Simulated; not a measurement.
# Nb₂O₅: what the fields show

```
Nb O
1.0
    12.97442    0.00000    0.02143
     0.00000    3.84436    0.00000
    -0.05207    0.00000    4.02839
Nb O
4 10
Cartesian
  4.5301 1.9222 3.9241
  11.0173 0.0000 3.9348
  1.8931 0.0000 0.1137
  8.3803 1.9222 0.1244
  4.5135 1.9222 2.1303
  11.0007 0.0000 2.1410
  1.9267 0.0000 1.9109
  8.4139 1.9222 1.9216
  -0.0368 0.0000 3.9745
  6.4504 1.9222 3.9852
  2.3467 1.9222 3.9472
  8.8339 0.0000 3.9579
  4.1377 0.0000 0.1514
  10.6250 1.9222 0.1621
```

Space group Cm; a point of a scan over the structure, not its minimum; a structure from a database of computed crystals, not necessarily the ambient phase; not relaxed (largest force 0.7 eV/Å); PAW files of the earlier set (soft_1).

Level of theory: DFT PBE, scalar-relativistic, plane waves, PAW.

In a PAW calculation such maps are meaningful between the atoms, not at the nuclei.

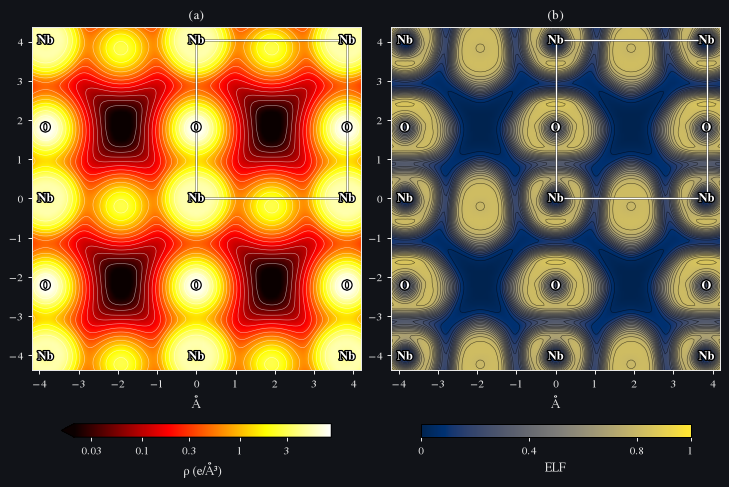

Figure 1. (a) valence charge density (pseudo); (b) electron localisation function on the (100) plane of the conventional cell.

Question: What does the map show?

Answer:
- Atoms in the plane: Nb and O.
- Atoms just off the plane (O, 0.5 Å away) can leave unmarked features too.
- Nb–O (1.80 Å): ρ is about 1.4 e/Å³ halfway; the ELF peaks at about 0.80 in the valence shell of O, 0.5 Å from its nucleus, and drops to about 0.30 between the two atoms.
- Between the atoms the lowest density in this plane is 0.01 e/Å³.
- The features right at Nb lie inside the PAW spheres, where the map follows smoothed inner orbitals and isn't to be read closely.

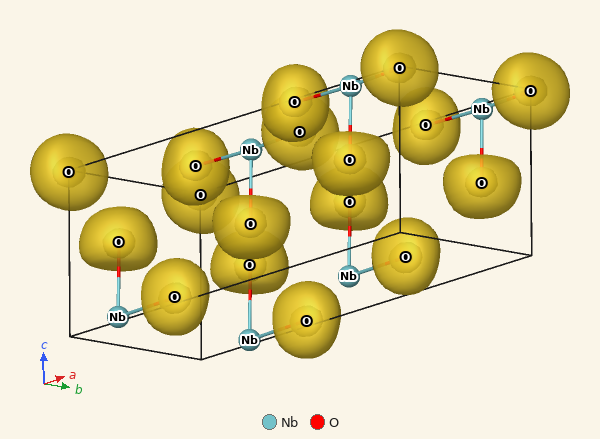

Figure 2. Isosurface of the ELF at 0.7 (yellow), seen at an oblique angle. Only the valence region is drawn (cores and ρ < 0.01 e/Å³ removed). Sticks mark near contacts.

Question: Describe the localisation domains.

Answer: The ELF exceeds this value in ten regions wrapped around O (the valence shell of each), counted in one cell of 14 atoms. Regions shared between cells count once.


Nb–O (1.79 Å): the ELF peaks at about 0.75 in the valence shell of O, 0.5 Å from its nucleus, and drops to about 0.30 between the two atoms. Nb–O (1.89 Å): the ELF peaks at about 0.80 in the valence shell of O, 0.5 Å from its nucleus, and drops to about 0.25 between the two atoms; no localised pair shows between them.

Question: Does the calculation give a band gap?

Answer: It is gapped, with a Kohn–Sham gap of 2.3 eV on the k-point mesh, an upper bound to the gap of this method.

Cost: the PBE single point behind this (7 atoms in its input) needed 24 s (wall time) on 4 threads of Arm Neoverse V2, with a peak memory of 0.81 GiB. The command was `dft run input.yaml --threads 4 --pin off --max-ram 8192MiB --backend cpu --events-out ev --progress --plain --runs-dir out`. The host was shared, and the program was a development build.
